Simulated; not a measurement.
# LuGa5Co: relaxation and properties, part 2 of 2

Aim: for LuGa5Co, find the equilibrium cell.

DFT PBEsol, scalar-relativistic, plane waves, PAW. Earlier steps stand in the parts before.

**3. The relaxation**

Contents of input.yaml:

```yaml
crystal:
  lattice:
    - [4.205297, 0.0, 0.0]
    - [0.0, 4.205297, 0.0]
    - [0.0, 0.0, 6.751003]
  atoms:
    - { symbol: Lu, position: [0.0, 0.0, 0.0] }
    - { symbol: Ga, position: [0.0, 0.5, 0.307732] }
    - { symbol: Ga, position: [0.0, 0.5, 0.692268] }
    - { symbol: Ga, position: [0.5, 0.0, 0.307732] }
    - { symbol: Ga, position: [0.5, 0.0, 0.692268] }
    - { symbol: Ga, position: [0.5, 0.5, 0.0] }
    - { symbol: Co, position: [0.0, 0.0, 0.5] }
basis:
  ecutwfc: 420
kpoints:
  mp_grid: { grid: [8, 8, 6] }
hamiltonian:
  xc: pbesol
scf:
  occupations: { method: gaussian, width: 0.1 }
output:
  forces: true
  stress: true
  eigenvalues: true
  write_density: true
  write_potential: true
  elf: true
  volumetric_format: npy
relax:
  adjacent_minimum: "off"
  f_tol: 0.005
  max_steps: 80
  cell: { stress_tol: 0.05 }
```

Started as:

```bash
> dft run input.yaml --threads 2 --pin off --max-ram 5120MiB --backend cpu --events-out ev --progress --plain --runs-dir out
```

What it wrote:

```text
Warning: RAYON_NUM_THREADS=2 ignored (pool sized by the plan → 2); use --threads N
Engine: dft, x86_64-unknown-linux-gnu
Pseudopotentials: kind: paw
Pseudopotential: Lu, paw, valence charge 25, recommended cutoff 420 eV (normal), Lu.paw
Pseudopotential: Ga, paw, valence charge 13, recommended cutoff 420 eV (normal), Ga.paw
Pseudopotential: Co, paw, valence charge 17, recommended cutoff 420 eV (normal), Co.paw
Functional definition: PBEsol
  exchange = pbesol_x
  correlation = pbesol_c
Crystal: 7 atoms, lattice volume = 119.388 Å³
Basis set: ecut = 420 eV, 2291 PW (Γ), exchange–correlation on 60×60×96 points (8 copies of the dense FFT grid, shifted against one another)
Bands: 65, of which v1, the nominal top of the filled ones, is band 54 counted from 1 (53 counted from 0)
Symmetry: 16 space group operations
Space group: P4/mmm (ITA 123), of the structure as read, at distance tolerance 4.9e-5 Å
k-points: 60 of 384
Non-local potential: Lu, projectors of the file, l = 0: 3, l = 1: 2, l = 2: 2, l = 3: 3
Non-local potential: Ga, projectors of the file, l = 0: 2, l = 1: 2, l = 2: 3, l = 3: 1
Non-local potential: Co, projectors of the file, l = 0: 3, l = 1: 2, l = 2: 3, l = 3: 1
PAW form: soft (Blöchl's): semilocal exchange-correlation on the pseudo side does not see the compensation charge
PAW frozen core: Lu, regenerated for the run's functional, and the local potential with it (the file was generated under x = pbe(κ = 0.804, μ = 0.2195149727645171), c = pbe(β = 0.06672455060314922))
PAW frozen core: Ga, regenerated for the run's functional, and the local potential with it (the file was generated under x = pbe(κ = 0.804, μ = 0.2195149727645171), c = pbe(β = 0.06672455060314922))
PAW frozen core: Co, regenerated for the run's functional, and the local potential with it (the file was generated under x = pbe(κ = 0.804, μ = 0.2195149727645171), c = pbe(β = 0.06672455060314922))
PAW one-centre angular grid: Lu, 590 points (default); XC on 64 Gauss nodes
PAW one-centre angular grid: Ga, 590 points (default); XC on 64 Gauss nodes
PAW one-centre angular grid: Co, 590 points (default); XC on 64 Gauss nodes
Initial density: superposition of atomic densities (neutral atoms: chi_scale 0, normalization atom), corrected by the library's trained network
Initial wavefunctions: pseudopotential atomic-orbital guess
Functional: x = pbesol(κ = 0.804, μ = 0.12345679012345678), c = pbesol(β = 0.046)
SCF iter   1: F=—  HF=-38423.788815 eV  |F-HF|=—  |Δ(HF+E_count)|=         —  Δρ=5.29e-3  dr2=2.53e-2  ethr=1.77e-3  ⟨swp⟩=6.6  Hψ=16855  notcnv=0  defer=23
preconditioner: auto → LDOS  [metal: Δε(μ)=0.020 eV  Ē_g=14.363 eV  σ=0.100 eV  W_gap=0.11  n_scr=36 (ndim 8)  ℏωp=33.5 eV  f_vac=0.012  D(μ)=2.00/eV (n_scr^D=6)  β→1.0]
SCF iter   2: F=—  HF=-38423.798037 eV  |F-HF|=—  |Δ(HF+E_count)|=   9.22e-3  Δρ=1.15e-2  dr2=9.78e-2  ethr=2.36e-5  ⟨swp⟩=3.1  Hψ=11430  notcnv=0  defer=249
SCF iter   3: F=—  HF=-38423.779928 eV  |F-HF|=—  |Δ(HF+E_count)|=   1.81e-2  Δρ=2.04e-3  dr2=4.20e-3  ethr=2.36e-5  ⟨swp⟩=2.1  Hψ=7264  notcnv=0  defer=249
SCF iter   4: F=—  HF=-38423.779657 eV  |F-HF|=—  |Δ(HF+E_count)|=   2.71e-4  Δρ=8.03e-4  dr2=5.65e-4  ethr=3.93e-6  ⟨swp⟩=2.0  Hψ=6590  notcnv=0  defer=244
SCF iter   5: F=—  HF=-38423.779544 eV  |F-HF|=—  |Δ(HF+E_count)|=   1.13e-4  Δρ=3.29e-4  dr2=9.36e-5  ethr=5.28e-7  ⟨swp⟩=2.0  Hψ=6911  notcnv=0  defer=192
SCF iter   6: F=—  HF=-38423.779485 eV  |F-HF|=—  |Δ(HF+E_count)|=   5.86e-5  Δρ=9.77e-5  dr2=8.32e-6  ethr=8.74e-8  ⟨swp⟩=2.9  Hψ=8160  notcnv=0  defer=75
SCF iter   7: F=—  HF=-38423.779484 eV  |F-HF|=—  |Δ(HF+E_count)|=   1.02e-6  Δρ=3.68e-5  dr2=8.04e-7  ethr=7.77e-9  ⟨swp⟩=2.2  Hψ=6892  notcnv=0  defer=75
SCF iter   8: F=-38423.779484 eV  HF=-38423.779484 eV  |F-HF|=3.01e-9  |Δ(HF+E_count)|=   2.89e-8  Δρ=5.50e-6  dr2=1.59e-8  ethr=9.35e-11  ⟨swp⟩=16.1  Hψ=41306  notcnv=0
SCF 1 converged in 8 iterations: F = -38423.779484 eV  dr2 = 1.59e-8
relax step   1: F+E_penalty+E_count = -38423.77948399 eV  Δ(F+E_penalty+E_count) = +0.000e0 eV  max|allowed force component| = 1.075e-1 eV/Å  Δτ_max = 0.0000 Å  P = -5.248 GPa  Ω = 119.388 Å³  (8 SCF iters, dr2 threshold 1.00e-7 eV, accepted)
[... 18 lines left out ...]
relax step   2: F+E_penalty+E_count = -38423.86216510 eV  Δ(F+E_penalty+E_count) = -8.268e-2 eV  max|allowed force component| = 3.720e-1 eV/Å  Δτ_max = 0.0357 Å  P = +1.566 GPa  Ω = 110.717 Å³  energy of the carried Pulay correction = +3.432e-3 eV  (10 SCF iters, dr2 threshold 7.00e-7 eV, accepted)
[... 15 lines left out ...]
relax step   3: F+E_penalty+E_count = -38423.89723251 eV  Δ(F+E_penalty+E_count) = -3.507e-2 eV  max|allowed force component| = 3.761e-2 eV/Å  Δτ_max = 0.0323 Å  P = -0.284 GPa  Ω = 112.935 Å³  energy of the carried Pulay correction = +2.530e-3 eV  (10 SCF iters, dr2 threshold 7.00e-7 eV, accepted)
[... 12 lines left out ...]
relax step   4: F+E_penalty+E_count = -38423.89791397 eV  Δ(F+E_penalty+E_count) = -6.815e-4 eV  max|allowed force component| = 2.002e-2 eV/Å  Δτ_max = 0.0005 Å  P = -0.073 GPa  Ω = 112.727 Å³  energy of the carried Pulay correction = +2.613e-3 eV  (6 SCF iters, dr2 threshold 7.00e-7 eV, accepted)
[... 11 lines left out ...]
relax step   5: F+E_penalty+E_count = -38423.89806946 eV  Δ(F+E_penalty+E_count) = -1.555e-4 eV  max|allowed force component| = 7.318e-4 eV/Å  Δτ_max = 0.0009 Å  P = +0.003 GPa  Ω = 112.672 Å³  energy of the carried Pulay correction = +2.635e-3 eV  (6 SCF iters, dr2 threshold 1.31e-7 eV, accepted)
[... 13 lines left out ...]
relax step   6: F+E_penalty+E_count = -38423.89553434 eV  Δ(F+E_penalty+E_count) = +2.535e-3 eV  max|allowed force component| = 6.323e-4 eV/Å  Δτ_max = 0.0000 Å  P = -0.001 GPa  Ω = 112.672 Å³  stress off target by 1.80e-3 GPa  SCF on the basis re-selected at this cell (its energy is not comparable with the rows above)  (8 SCF iters)
basis re-selected at this cell: Δ(F+E_penalty+E_count) = +2.535e-3 eV, ΔP = -0.004 GPa vs the last step (what re-selecting the basis moved, of the pressure what is left beyond the Pulay correction that the steps carried, after the strain that the cell walked since its last selection, with what the two solves' SCF thresholds leave and, on support functions, any second-order correction that the steps lacked; it is no measure of the basis error at this ecutwfc). The dense FFT grid was sized anew with the basis: this SCF ran on 30×30×45 points, the steps before it on 30×30×48, so part of this shift can come from that change (see relax.cell in the input reference). This SCF's stress stands 1.80e-3 GPa from its target on what of the cell is left free (relax.cell.stress_tol is 5.00e-2 GPa) and its largest allowed force component is 6.32e-4 eV/Å (relax.f_tol is 5.00e-3 eV/Å): within both
SCF converged after 8 iterations
Free energy (F): -38423.895534 eV
Harris-Foulkes:  -38423.895534 eV  (|F-HF|=5.09e-11)
Internal energy: -38423.886943 eV  (E = F + TS)
E sigma→0 (E₀):  -38423.891239 eV
Entropy (-TS):   -0.008591 eV (-1.227 meV/atom)
Fermi energy:    13.782414 eV
--- Per-component energies (eV) ---
  E_band       = -247.448074
  E_kinetic    = 1466.180449
  E_local      = -18443.733785  (includes V_loc(G=0)·N_el)
  E_nonlocal   = 3159.308867
  E_hartree    = 8258.442371
  E_xc         = -725.419008
  E_vxc        = -763.586453  (∫ρ·V_xc dr)
  E_paw        = -18478.040138  (= ΣΔE_a)
  E_vpaw       = -2182.501402  (= ΣTr[D̂ρ^β])
  E_aug_tail   = -0.000542  (compensation charges beyond the density's cutoff)
  E_ewald      = -13666.320634
  E_core_change = 5.695476  (= ΣΔE_core)
  E_smearing   = -0.008591  (= −TS)
  E_closure    = 0.000000  (closes the sum)
  Σ components = -38423.895534   (vs F -38423.895534, Δ=0.00e0)
--- Forces (eV/Å), atoms counted from 1 ---
  atom   1  Lu    -0.00000000     0.00000000     0.00000000
  atom   2  Ga    -0.00000000    -0.00000000     0.00063235
  atom   3  Ga     0.00000000     0.00000000    -0.00063235
  atom   4  Ga     0.00000000     0.00000000     0.00063235
  atom   5  Ga    -0.00000000    -0.00000000    -0.00063235
  atom   6  Ga     0.00000000     0.00000000     0.00000000
  atom   7  Co     0.00000000    -0.00000000     0.00000000
  max |Σ_I F_I| component: 2.08e-17 eV/Å
--- Stress (GPa, compression-positive) ---
       -0.001797      -0.000000      -0.000000
       -0.000000      -0.001797       0.000000
       -0.000000       0.000000       0.001793
  P = ⅓ Tr σ = -0.0006 GPa (-0.006 kbar)
--- Band table (eV; the first three rows and the last of 60) ---
  k-point 0: bands = ["-80.6029", "-44.0897", "-44.0897", "-43.9946", "-42.0928", "-12.8778", "-12.8551", "-12.8551", "-1.3883", "-1.3194", "-1.2874", "-1.2634", "-1.2542", "-1.2485", "-1.2485", "-1.2233", "-1.2233", "-1.2005", "-1.1194", "-1.0901", "-1.0901", "-1.0873", "-1.0847", "-1.0386", "-0.9872", "-0.9872", "-0.9805", "-0.9541", "-0.9059", "-0.9059", "-0.8595", "-0.8486", "-0.8218", "2.4366", "5.8554", "6.2762", "8.8194", "8.9682", "8.9949", "8.9949", "9.0163", "9.0163", "9.0250", "9.0286", "11.0025", "11.0025", "11.4921", "11.5673", "11.5673", "11.7345", "12.3777", "13.4333", "14.4597", "14.4597", "15.0560", "15.4263", "15.5340", "16.0320", "16.0320", "16.5415", "17.2353", "18.5869", "19.0487", "19.2978", "19.2978"]
[... 3 lines left out ...]
--- Relaxed structure (5 steps of the walk, 5 accepted, 1 SCFs on fresh bases) ---
  F+E_penalty+E_count = -38423.89553434 eV   max|allowed force component| = 6.323e-4 eV/Å   (the final SCF, on the basis selected at the relaxed cell)
  cell:  # Å, volume = 112.6725 Å³
    - [4.118941324937164, -3.906431593931438e-34, 5.756846559477908e-34]
    - [-3.906431593931438e-34, 4.118941324937164, 8.224066513539868e-35]
    - [8.746697850266823e-34, 1.320256279285558e-34, 6.641201478600362]
  atoms:
    - { symbol: Lu, position: [1.7855114279707234e-32, -2.750546373321862e-35, -1.1471334306975345e-21] }
    - { symbol: Ga, position: [-7.194044455638058e-33, 0.5, 0.30743857218743775] }
    - { symbol: Ga, position: [-7.365785887728398e-33, 0.5, 0.6925614278125621] }
    - { symbol: Ga, position: [0.5, -8.989590585978766e-36, 0.30743857218743775] }
    - { symbol: Ga, position: [0.5, -1.5429894289366544e-35, 0.6925614278125621] }
    - { symbol: Ga, position: [0.5, 0.5, -1.1471334306975274e-21] }
    - { symbol: Co, position: [-6.611912559781841e-33, 3.953630884579719e-35, 0.5] }
```

Run time: 7.1 min. Hardware: 2 threads of Intel Xeon at 2.50GHz (Skylake/Cascade Lake), shared host; peak memory 0.74 GiB.

Relaxation path:

| step | energy from step 1 (eV/cell) | largest force component (eV/Å) | pressure (GPa) | volume (Å³) |
| --- | --- | --- | --- | --- |
| 1 | 0.0000 | 0.1075 | -5.25 | 119.39 |
| 2 | -0.0827 | 0.3720 | 1.57 | 110.72 |
| 3 | -0.1177 | 0.0376 | -0.28 | 112.93 |
| 4 | -0.1184 | 0.0200 | -0.07 | 112.73 |
| 5 | -0.1186 | 0.0007 | 0.00 | 112.67 |
| 6 | -0.1161 | 0.0006 | 0.00 | 112.67 |

Step 1 is the start. Step 6 repeats the geometry before it on a plane-wave basis chosen anew for that cell, so its energy need not be comparable with the rows above.

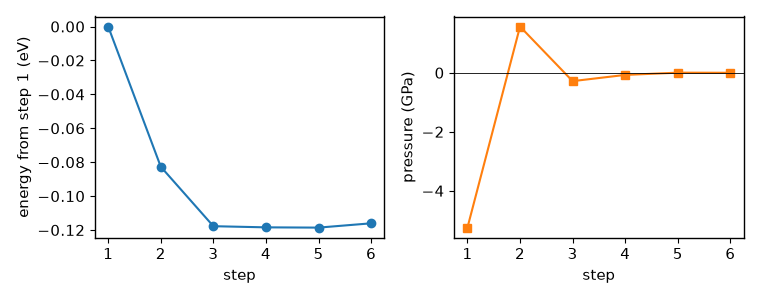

Energy and pressure along the relaxation.

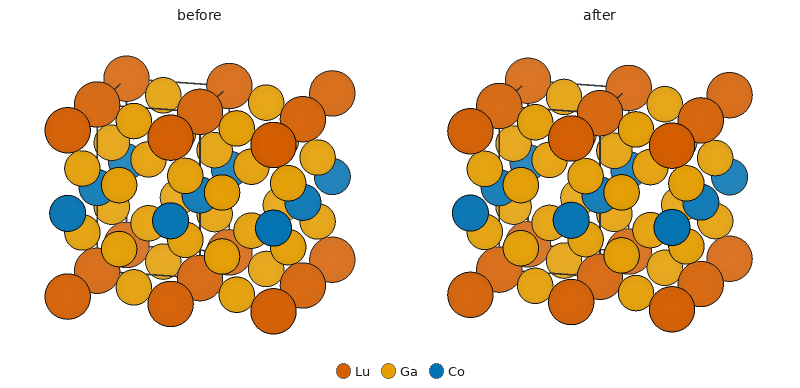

Before and after, at one scale.

|  | before | after | change |
| --- | --- | --- | --- |
| a (Å) | 4.205 | 4.119 | -2.1 % |
| b (Å) | 4.205 | 4.119 | -2.1 % |
| c (Å) | 6.751 | 6.641 | -1.6 % |
| volume (Å³/atom) | 17.06 | 16.10 | -5.6 % |
| shortest distance (Å) | 2.471 | 2.424 | -1.9 % |
| space group (0.01 Å) | P4/mmm | P4/mmm | same |

Forces and stress were held to the start's 16 operations: a distortion of lower symmetry was not tested.

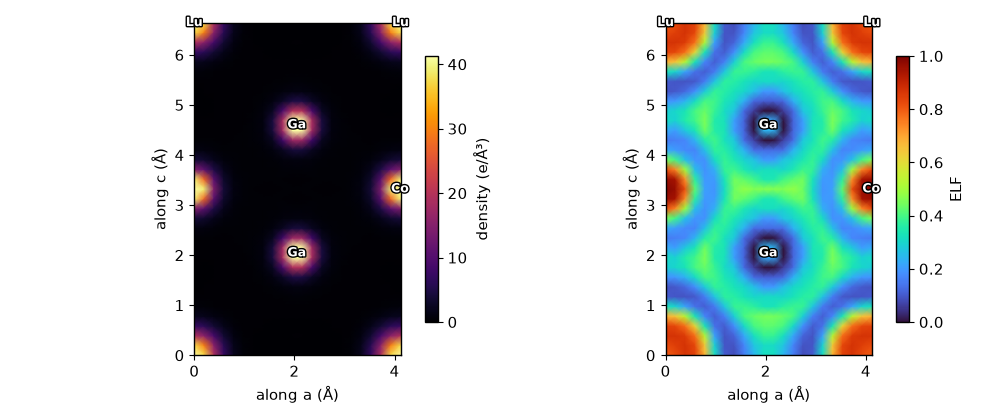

Density (left) and ELF (right) in a lattice plane of the grid's cell (edges 4.12 and 6.64 Å, at 0.000 of the third edge), which holds Lu and Ga and Co. Only atoms in the plane are labelled; the density scale stops at 41.28 e/Å³. Both are smooth fields of the valence electrons: close to the nuclei they are not physical.

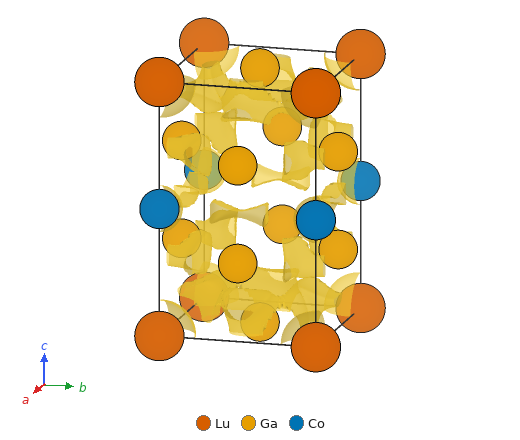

Surface of ELF = 0.42, drawn in one cell.

Maxima of ELF outside the ion cores: 0.48 on the Ga–Ga line, 1.4 Å from Ga; 0.48 between the atoms, 1.4 Å from Ga; 0.46 beside Ga, off the lines to its neighbours, 1.3 Å from Ga.

**4. What came out**

The summary covers parts 1 to 2. Changes of volume or cell count from the first structure of part 1.

```
            quantity                                                                      value
        relaxed cell  a = 4.119 Å, b = 4.119 Å, c = 6.641 Å, α = 90.00°, β = 90.00°, γ = 90.00°
space group (0.01 Å)                                                           P4/mmm (No. 123)
              volume                                                              16.10 Å³/atom
```

**Reading.** The cell shrank by 5.6 % in volume on relaxing. Measured lattice constant a of LuGa5Co: 4.184 Å (quoted in “Single Crystal Growth, Transport, and Electronic Band Structure of YCoGa5”, 2013, arxiv:1307.3643). This calculation gives 4.119 Å (-1.6 %). A measured lattice constant c of LuGa5Co is 6.718 Å (quoted in “Single Crystal Growth, Transport, and Electronic Band Structure of YCoGa5”, 2013, arxiv:1307.3643); the calculated 6.641 Å misses it by -1.1 %. That is the cell relaxed with PBEsol, without thermal expansion or zero-point motion. The runs treat Lu without spin-orbit coupling. The final runs have no spin polarisation, so no magnetic state was tried and one may lie lower.
